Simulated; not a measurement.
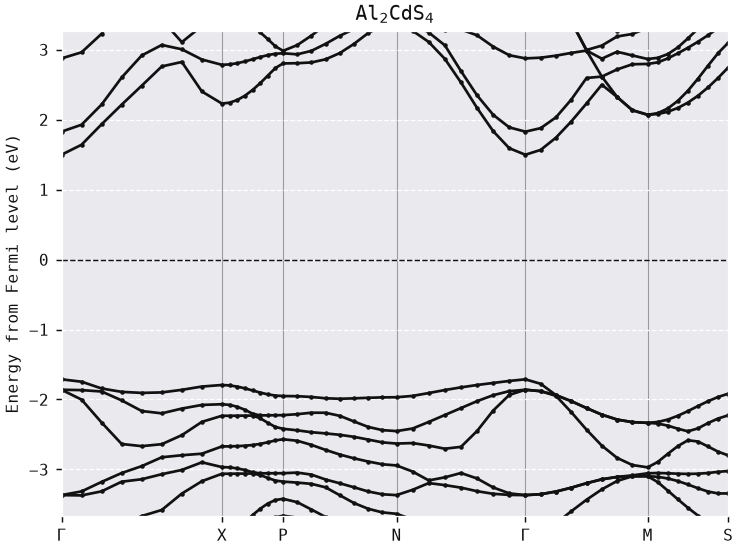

(Drawn from a calculation with the program.)

Band structure. Energies are counted from the Fermi level. The path runs straight from each named point to the next.

Question: What lattice type does the k path imply?

Answer: A body-centred tetragonal lattice: the path Γ–X–P–N–Γ–M–S runs through the special points of its Brillouin zone.

This input was run:

```
crystal:
  lattice:
    - [-2.77852964, 2.77852964, 5.15356324]
    - [2.77852964, -2.77852964, 5.15356324]
    - [2.77852964, 2.77852964, -5.15356324]
  atoms:
    - { symbol: S, position: [0.37, 0.38, 0.49] }
    - { symbol: S, position: [0.62, 0.11, 0.99] }
    - { symbol: S, position: [0.89, 0.88, 0.51] }
    - { symbol: S, position: [0.12, 0.63, 0.01] }
    - { symbol: Cd, position: [0.5, 0.5, 0.0] }
    - { symbol: Al, position: [0.75, 0.25, 0.5] }
    - { symbol: Al, position: [0.0, 0.0, 0.0] }
  symmetry: { tolerance: 0.0003 }
kpoints:
  mp_grid: { grid: [5, 5, 7], shift: [0, 0, 0] }
  band_path:
    path:
      - [0.0, 0.0, 0.0]
      - [0.0, 0.0, 0.5]
      - [0.25, 0.25, 0.25]
      - [0.0, 0.5, 0.0]
      - [0.0, 0.0, 0.0]
      - [0.5, 0.5, -0.5]
      - [0.32266995, 0.67733005, -0.32266995]
    npoints: 8
magnetization:
  spin_polarized: false
scf:
  occupations: { method: fermi_dirac, width: 0.0748 }
  lower_state_search: "off"
  max_iter: 200
hamiltonian:
  pseudopotentials: { kind: paw }
  xc: r2scan
basis:
  ecutwfc: 500
  fft_grid_basis: typed
output:
  forces: true
  stress: true
  eigenvalues: true
  bader: true
  populations: true
  elf: true
  write_potential: true
  volumetric_format: npy
  dos:
    e_range: [-12, 8]
    de: 0.05
    projected: { site_lists: { Al: [Al], Cd: [Cd], S: [S] } }
checkpoint:
  read: saved_state
```

Question: Metal, semiconductor or insulator, and what is the gap?

Answer: A wide-gap semiconductor or insulator. The gap along this path is 3.21 eV and direct: both edges lie at Γ.

The atoms aren't at rest in this cell (largest force 2.0 eV/Å), so the relaxed material can differ.

Cost: the run behind this (7 atoms in its input) took 2.1 min of wall time on one thread (processor not recorded). The program was a development build.
